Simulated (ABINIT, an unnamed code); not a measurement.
# A GW chain in ABINIT: BiTeI (P3m1), part 3 of 3

Aim: the G0W0 gap of BiTeI (P3m1) on LDA, step by step.

ABINIT 10.8.3; LDA and many-body steps on it, plane waves. Known limits of the many-body steps: not at the basis limit; exchange with frozen shells missing; no spin-orbit coupling; coarse k mesh.

So far. Step 3 (Bands along the symmetry lines): The gap is 1.080 eV, −0.038 eV from the run before at this level. Step 4 (Empty states on the mesh, 3×3×2 mesh, 808 bands): On this mesh the gap is 1.118 eV.

## (5) Screening, 3×3×2 mesh, 736 bands, screening to 272.1 eV

The RPA dielectric matrix is built and inverted for each q.

This step: RPA screening on LDA, plane waves, norm-conserving pseudopotentials.

run.abi

```
acell 3*1.0 Angstrom
rprim 
  4.339000001720 -0.000000000399 0.000000000000
  -2.169500000514 3.757684228710 0.000000000000
  0.000000000000 0.000000000000 6.854000000000
ntypat 3
znucl 83 52 53
natom 3
typat 1 2 3
xred 
  -0.000000000000 -0.000000000000 0.921045105949
  0.666666666667 0.333333333333 0.674954292903
  0.333333333333 0.666666666667 0.223300591148
pp_dirpath "pseudos"
pseudos "Bi.upf, Te.upf, I.upf"
ecut 34
ngkpt 3 3 2
nshiftk 1
shiftk 0 0 0
kptopt 1
chksymbreak 0
istwfk *1
occopt 1
irdwfk 1
optdriver 3
nband 736
ecuteps 10
inclvkb 2
awtr 1
symchi 1
indata_prefix "in"
outdata_prefix "out"
tmpdata_prefix "tmp"
```

On the command line:

```sh
> OMP_NUM_THREADS=1 mpirun -n 8 abinit run.abi > log
```

Numbers of over 12 decimals in the logs are rounded to 6 here.

The log of the run:

```text
.Version 10.8.3 of ABINIT. v10.8.2 released Aug 2026.

 Symmetries : space group P3 m 1 (#156); Bravais hP (primitive hexag.)
[... echo of the input left out ...]
== DATASET  1 ==================================================================
-   mpi_nproc: 8, omp_nthreads: 1 (-1 if OMP is not activated)

--- !DatasetInfo
iteration_state: {dtset: 1, }
dimensions: {natom: 3, nkpt: 6, mband: 736, nsppol: 1, nspinor: 1, nspden: 1, mpw: 7173, }
cutoff_energies: {ecut:  34.0, pawecutdg:  -1.0, }
electrons: {nelect:   3.80000000E+01, charge:   0.00000000E+00, occopt:   1.00000000E+00, tsmear:   1.00000000E-02, }

 SCREENING: Calculation of the susceptibility and dielectric matrices

 Based on a program developped by R.W. Godby, V. Olevano, G. Onida, and L. Reining.
 Incorporated in ABINIT by V. Olevano, G.-M. Rignanese, and M. Torrent.
.Using double precision arithmetic ; gwpc =  8

[... cell and pseudopotentials left out ...]
--------------------------------------------------------------------------------

 ==== K-mesh for the wavefunctions ====
 Number of points in the irreducible wedge :     6
[... list of points left out ...]
 Together with  6 symmetry operations and time-reversal symmetry
 yields    18 points in the full Brillouin Zone.

 ==== Q-mesh for the screening function ====
 Number of points in the irreducible wedge :     6
[... list of points left out ...]
 Together with  6 symmetry operations and time-reversal symmetry
 yields    18 points in the full Brillouin Zone.

 setmesh: FFT mesh size selected  =    30x   30x   54
          total number of points  =        48600

 vcoul_init : cutoff-mode = AUXILIARY_FUNCTION
 q-points for optical limit:   1
     1)      0.000010    0.000020    0.000030

- screening: taking advantage of time-reversal symmetry
- Maximum band index for partially occupied states nbvw = 19
- Remaining bands to be divided among processors   nbcw = 717
- Number of bands treated by each node ~89

 Number of electrons calculated from density =   38.0000; Expected =   38.0000
 average of density, n =  0.050389
 r_s =    1.6795
 omega_plasma =   21.6532 [eV]

 calculating chi0 at frequencies [eV] :
  1    0.000000E+00    0.000000E+00
  2    0.000000E+00    2.165320E+01

--------------------------------------------------------------------------------
  q-point number  1        q = ( 0.000000, 0.000000, 0.000000) [r.l.u.]
--------------------------------------------------------------------------------
[... chi0 elements left out ...]
 For q-point:  0.000010 0.000020 0.000030
  dielectric constant =  15.6427
  dielectric constant without local fields =  18.9674

  Average fulfillment of the sum rule on Im[epsilon] for q-point    1 :    154.56  [%]
[... wings left out ...]
  q-point number  2        q = ( 0.333333, 0.000000, 0.000000) [r.l.u.]
--------------------------------------------------------------------------------
[... chi0 elements left out ...]
  Average fulfillment of the sum rule on Im[epsilon] for q-point    2 :    162.71  [%]

 [... 4 further q-points ...]
```

Numbers from this step:

| Item | Value |
| --- | --- |
| ε∞ with local fields, on this mesh, along the program's q direction | 15.64 |
| the same without local fields | 18.97 |
| plasma frequency | 21.65 eV |
| plane waves in the screening matrix | 1117 |

Local fields lower ε∞ by 18 %. On a Γ-centred mesh this coarse the value itself is usually too large, while a short band sum pulls it down.

## (6) Self-energy, 3×3×2 mesh, 736 bands, screening to 272.1 eV

The self-energy is evaluated for the states that the input lists, and the levels follow from it, in one-shot runs by the linearised quasiparticle equation.

This step: G0W0 on LDA, plane waves, norm-conserving pseudopotentials.

run.abi: that of step 5 with these lines changed.

```diff
@@ -24,8 +24,17 @@
 irdwfk 1
-optdriver 3
+optdriver 4
 nband 736
+gwcalctyp 0
+ecutsigx 34
+symsigma 1
+nkptgw 2
+kptgw 
+  0.0000000000 0.0000000000 0.5000000000
+  0.0000000000 0.0000000000 0.0000000000
+bdgw 
+  17 22
+  17 22
 ecuteps 10
-inclvkb 2
-awtr 1
-symchi 1
+irdscr 1
+ppmodel 1
 indata_prefix "in"
```

The log of the run:

```text
.Version 10.8.3 of ABINIT. v10.8.2 released Aug 2026.

 Symmetries : space group P3 m 1 (#156); Bravais hP (primitive hexag.)
[... echo of the input left out ...]
== DATASET  1 ==================================================================
-   mpi_nproc: 8, omp_nthreads: 1 (-1 if OMP is not activated)

--- !DatasetInfo
iteration_state: {dtset: 1, }
dimensions: {natom: 3, nkpt: 6, mband: 736, nsppol: 1, nspinor: 1, nspden: 1, mpw: 7173, }
cutoff_energies: {ecut:  34.0, pawecutdg:  -1.0, }
electrons: {nelect:   3.80000000E+01, charge:   0.00000000E+00, occopt:   1.00000000E+00, tsmear:   1.00000000E-02, }

 SIGMA: Calculation of the GW corrections

 Based on a program developped by R.W. Godby, V. Olevano, G. Onida, and L. Reining.
 Incorporated in ABINIT by V. Olevano, G.-M. Rignanese, and M. Torrent.
.Using double precision arithmetic ; gwpc =  8

[... cell and pseudopotentials left out ...]
--------------------------------------------------------------------------------

 ==== K-mesh for the wavefunctions ====
 Number of points in the irreducible wedge :     6
[... list of points left out ...]
 Together with  6 symmetry operations and time-reversal symmetry
 yields    18 points in the full Brillouin Zone.

 ==== Q-mesh for screening function ====
 Number of points in the irreducible wedge :     6
[... list of points left out ...]
 Together with  6 symmetry operations and time-reversal symmetry
 yields    18 points in the full Brillouin Zone.

 vcoul_init : cutoff-mode = AUXILIARY_FUNCTION
 q-points for optical limit:   1
     1)      0.000010    0.000020    0.000030
 setmesh: FFT mesh size selected  =    40x   40x   72
          total number of points  =       115200

 Number of electrons calculated from density =   38.0000; Expected =   38.0000
 average of density, n =  0.050389
 r_s =    1.6795
 omega_plasma =   21.6532 [eV]

 === KS Band Gaps ===
  >>>> For spin  1
   Minimum direct gap =   1.1181 [eV], located at k-point      :   0.0000  0.0000  0.5000
   Fundamental gap    =   1.1181 [eV], Top of valence bands at :   0.0000  0.0000  0.5000
                                       Bottom of conduction at :   0.0000  0.0000  0.5000
 SIGMA fundamental parameters:
 PLASMON POLE MODEL  1
 number of plane-waves for SigmaX                 7173
 number of plane-waves for SigmaC and W           1117
 number of plane-waves for wavefunctions          7173
 number of bands                                   736
 number of independent spin polarizations            1
 number of spinorial components                      1
 number of k-points in IBZ                           6
 number of q-points in IBZ                           6
 number of symmetry operations                       6
 number of k-points in BZ                           18
 number of q-points in BZ                           18
 number of frequencies for dSigma/dE                 9
 frequency step for dSigma/dE [eV]                0.25
 number of omega for Sigma on real axis              0
 max omega for Sigma on real axis  [eV]           0.00
 zcut for avoiding poles [eV]                     0.10

 EPSILON^-1 parameters (SCR file):
 dimension of the eps^-1 matrix on file           1117
 dimension of the eps^-1 matrix used              1117
 number of plane-waves for wavefunctions          7173
 number of bands                                   736
 number of q-points in IBZ                           6
 number of frequencies                               2
 number of real frequencies                          1
 number of imag frequencies                          1

 matrix elements of self-energy operator (all in [eV])

 Perturbative Calculation

--- !SelfEnergy_ee
iteration_state: {dtset: 1, }
kpoint     : [   0.000,    0.000,    0.500, ]
spin       : 1
KS_gap     :    1.118
QP_gap     :    1.587
Delta_QP_KS:    0.469
data: !SigmaeeData |
     Band     E0 <VxcDFT>   SigX SigC(E0)      Z dSigC/dE  Sig(E)    E-E0       E
       17   2.320 -11.982 -14.297   1.336   0.778  -0.286 -12.744  -0.762   1.558
       18   2.320 -11.982 -14.297   1.336   0.778  -0.286 -12.744  -0.762   1.558
       19   2.933 -12.013 -13.441   0.628   0.783  -0.278 -12.640  -0.627   2.306
       20   4.051 -10.935  -7.905  -3.230   0.793  -0.261 -11.093  -0.158   3.893
       21   4.757 -11.357  -8.547  -3.096   0.789  -0.268 -11.583  -0.225   4.532
       22   4.757 -11.357  -8.547  -3.096   0.789  -0.268 -11.583  -0.225   4.532

--- !SelfEnergy_ee
iteration_state: {dtset: 1, }
kpoint     : [   0.000,    0.000,    0.000, ]
spin       : 1
KS_gap     :    2.321
QP_gap     :    2.956
Delta_QP_KS:    0.635
data: !SigmaeeData |
     Band     E0 <VxcDFT>   SigX SigC(E0)      Z dSigC/dE  Sig(E)    E-E0       E
       17   2.097 -11.947 -14.353   1.389   0.778  -0.286 -12.738  -0.791   1.306
       18   2.097 -11.947 -14.353   1.389   0.778  -0.286 -12.738  -0.791   1.306
       19   2.183 -11.735 -13.832   1.131   0.780  -0.282 -12.488  -0.753   1.430
       20   4.503 -10.960  -7.843  -3.267   0.788  -0.268 -11.078  -0.118   4.385
       21   5.048 -11.603  -8.733  -3.171   0.786  -0.272 -11.840  -0.237   4.811
       22   5.048 -11.603  -8.733  -3.171   0.786  -0.272 -11.840  -0.237   4.811

== END DATASET(S) ==============================================================
================================================================================

 -outvars: echo values of variables after computation  --------
           etotal      0.0000000000E+00
            nband         736
             nkpt           6
          spgroup         156
 [... the other variables as echoed above ...]

 Calculation completed.
```

This step gave:

* G0W0 gap on the points computed: 1.587 eV
* starting gap on the mesh: 1.118 eV
* k of the valence top: 0, 0, 0.5
* k of the conduction bottom: 0, 0, 0.5
* Z at the valence top: 0.783
* Z at the conduction bottom: 0.793
* least direct G0W0 gap on the computed points: 1.587 eV

The gap on the mesh goes from 1.12 eV to 1.59 eV, a correction of +0.47 eV.

Limits: finite bands, cutoff and mesh; exchange with frozen shells missing; no spin-orbit coupling; coarse k mesh. v1 is the top filled band, c1 the lowest empty one. The levels before and after the correction (eV, zero at the valence-band top of each column):

|  | conduction bottom | valence top |
| --- | --- | --- |
| Kohn-Sham | 1.12 | 0.00 |
| G0W0 | 1.59 | 0.00 |

```csv
,level,energy (eV)
Kohn-Sham,(0 0 0.5) v3-v2,-0.613
Kohn-Sham,(0 0 0.5) v1,0.000
Kohn-Sham,(0 0 0.5) c1,1.118
Kohn-Sham,(0 0 0.5) c2-c3,1.824
G0W0,(0 0 0.5) v3-v2,-0.748
G0W0,(0 0 0.5) v1,0.000
G0W0,(0 0 0.5) c1,1.587
G0W0,(0 0 0.5) c2-c3,2.226
```

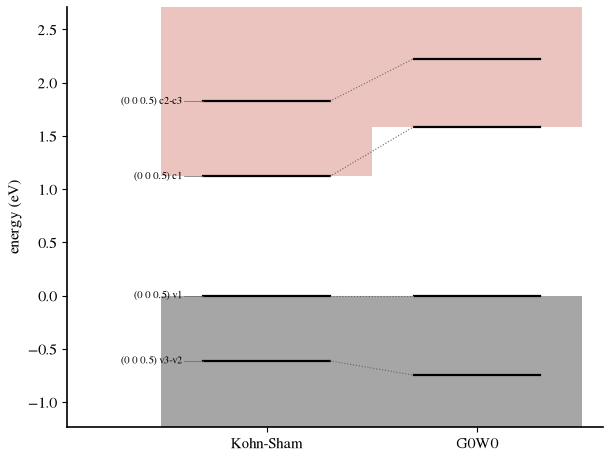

Levels before and after the correction. Shaded: valence and conduction bands.

## (8) Outcome

| Item | Value |
| --- | --- |
| LDA gap | 1.08 eV, indirect (only 38 meV under the direct gap) |
| G0W0 gap on the mesh | 1.59 eV |
| G0W0 gap over the zone (rigid shift) | 1.55 eV |
| GW settings | 3×3×2 mesh, 736 bands, screening to 272.1 eV, Godby-Needs plasmon pole |
| known limits | not at the basis limit; exchange with frozen shells missing; no spin-orbit coupling; coarse k mesh |

What this shows: G0W0 moves the gap on the mesh from 1.12 eV to 1.59 eV (+0.47 eV), with Z of 0.78 and 0.79 at the edges. The mesh misses the band edges by 0.04 eV in all; a rigid shift gives 1.55 eV for the zone. Local fields lower the RPA ε∞ on this mesh from 18.97 to 15.64; a Γ-centred mesh this coarse tends to raise both, most where the direct gap is narrow, while a short band sum lowers them. Only 2 of the mesh's irreducible points were corrected, so a valley elsewhere could overtake. Against experiment, by G0W0@LDA: the gap of 1.55 eV lies +1.17 eV from the measured 0.38 eV (optical, 2012). An exciton line or allowed optical edge lies below the quasiparticle gap by the binding energy; a forbidden edge can push the onset above it. The calculation has static nuclei and no excitons; a measured gap holds zero-point and thermal motion, which mostly lowers it. A miss this large is more than these effects usually give: tightly bound excitons can cover part of it, absorption edges can read low, one-shot GW can overshoot, and the runs shown don't tell these apart. Bands and cutoff are finite, so the gap is not at the basis limit. The miss can reach some tenths of an eV and take either sign; the mesh is an error of its own. In the G0W0 run levels were corrected at 2 k points alone, so a gap called «on the mesh» is the least over those, and an edge elsewhere would be missed. The 3×3×2 mesh is coarse for this cell, which bears on the long-range parts of exchange and screening. Where an edge is built on 6p states of lead, bismuth or thallium, scalar-relativistic gaps usually stand too wide, by a few tenths to over one eV. The norm-conserving file of at least one element keeps a d shell over frozen s and p shells of the same row. Exchange with those shells is missing from the self-energy, an error of 0.3 to 0.9 eV in cases checked, whose sign depends on which edge lies on those atoms. The many-body steps are scalar-relativistic: spin-orbit coupling is not in them.

[Paths, hosts, dates, memory and timing lines, banners, echoed tables and standing remarks are left out of the program output.]

[Logs are printed without paths, hosts, clocks, repeated set-up lines and the standing remarks that a program may print on its own settings, such as how far it seeks lower states.]

[Runs of the session that timed out or met a known fault of the program may be left out.]

[Hosts, paths, dates, database ids (printed as entryN), source tags and the programs' standing remarks are cut or masked in the printed files.]

[G0W0 gaps are taken among the corrected bands and points alone; a level outside them can change the order at an edge.]

[Where the unnamed code stands beside ABINIT at settings called matched, ABINIT's density can come from a denser mesh and the files from another edition; pairs whose starting gaps differed by over 0.03 eV were left out, so agreement reads better than it is.]
